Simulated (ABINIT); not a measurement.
# Band structure of AlP

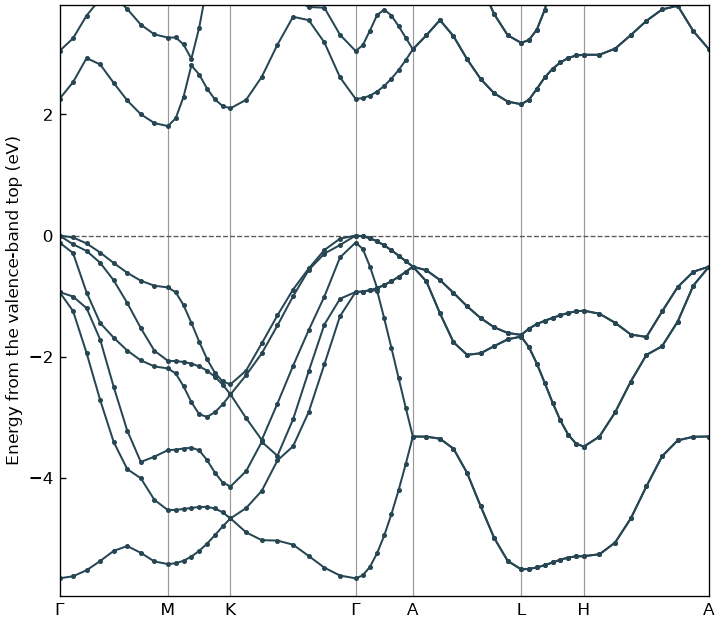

AlP (space group P6₃mc, No. 186); a = 3.863 Å and c = 6.341 Å. These bands were taken from an LDA calculation by ABINIT (a plane-wave cutoff of 490 eV). Dots are the computed points. Zero is the top of the valence band.

Along this path the valence-band top lies at Γ and the conduction-band bottom at M. The gap between them is 1.81 eV and indirect; the smallest vertical gap is 2.26 eV, at Γ. The top valence bands (6 of them) reach down to −5.7 eV. LDA as a rule gives too small a gap, so the measured one is probably larger. This is not the usual form of AlP, which has the space group F4̄3m.

| point | highest filled (eV) | lowest empty (eV) | difference (eV) |
| --- | --- | --- | --- |
| Γ | 0.00 | 2.26 | 2.26 |
| M | −0.86 | 1.81 | 2.67 |
| K | −2.46 | 2.10 | 4.56 |
| A | −0.51 | 3.08 | 3.59 |
| L | −1.64 | 2.17 | 3.81 |
| H | −1.24 | 2.99 | 4.23 |

Measured cost of this study's runs, whether or not they are used above (ABINIT, LDA, AlP, 4 atoms, cutoff 18 Ha), all on 4 MPI ranks of Arm Neoverse V1, shared host:

| run | k-mesh | wall time |
| --- | --- | --- |
| SCF | 6×6×4 | 7.8 s |
| bands | – | 12 s |

Each time is that of one step. Some steps read the files of earlier runs, which need not all be listed here.
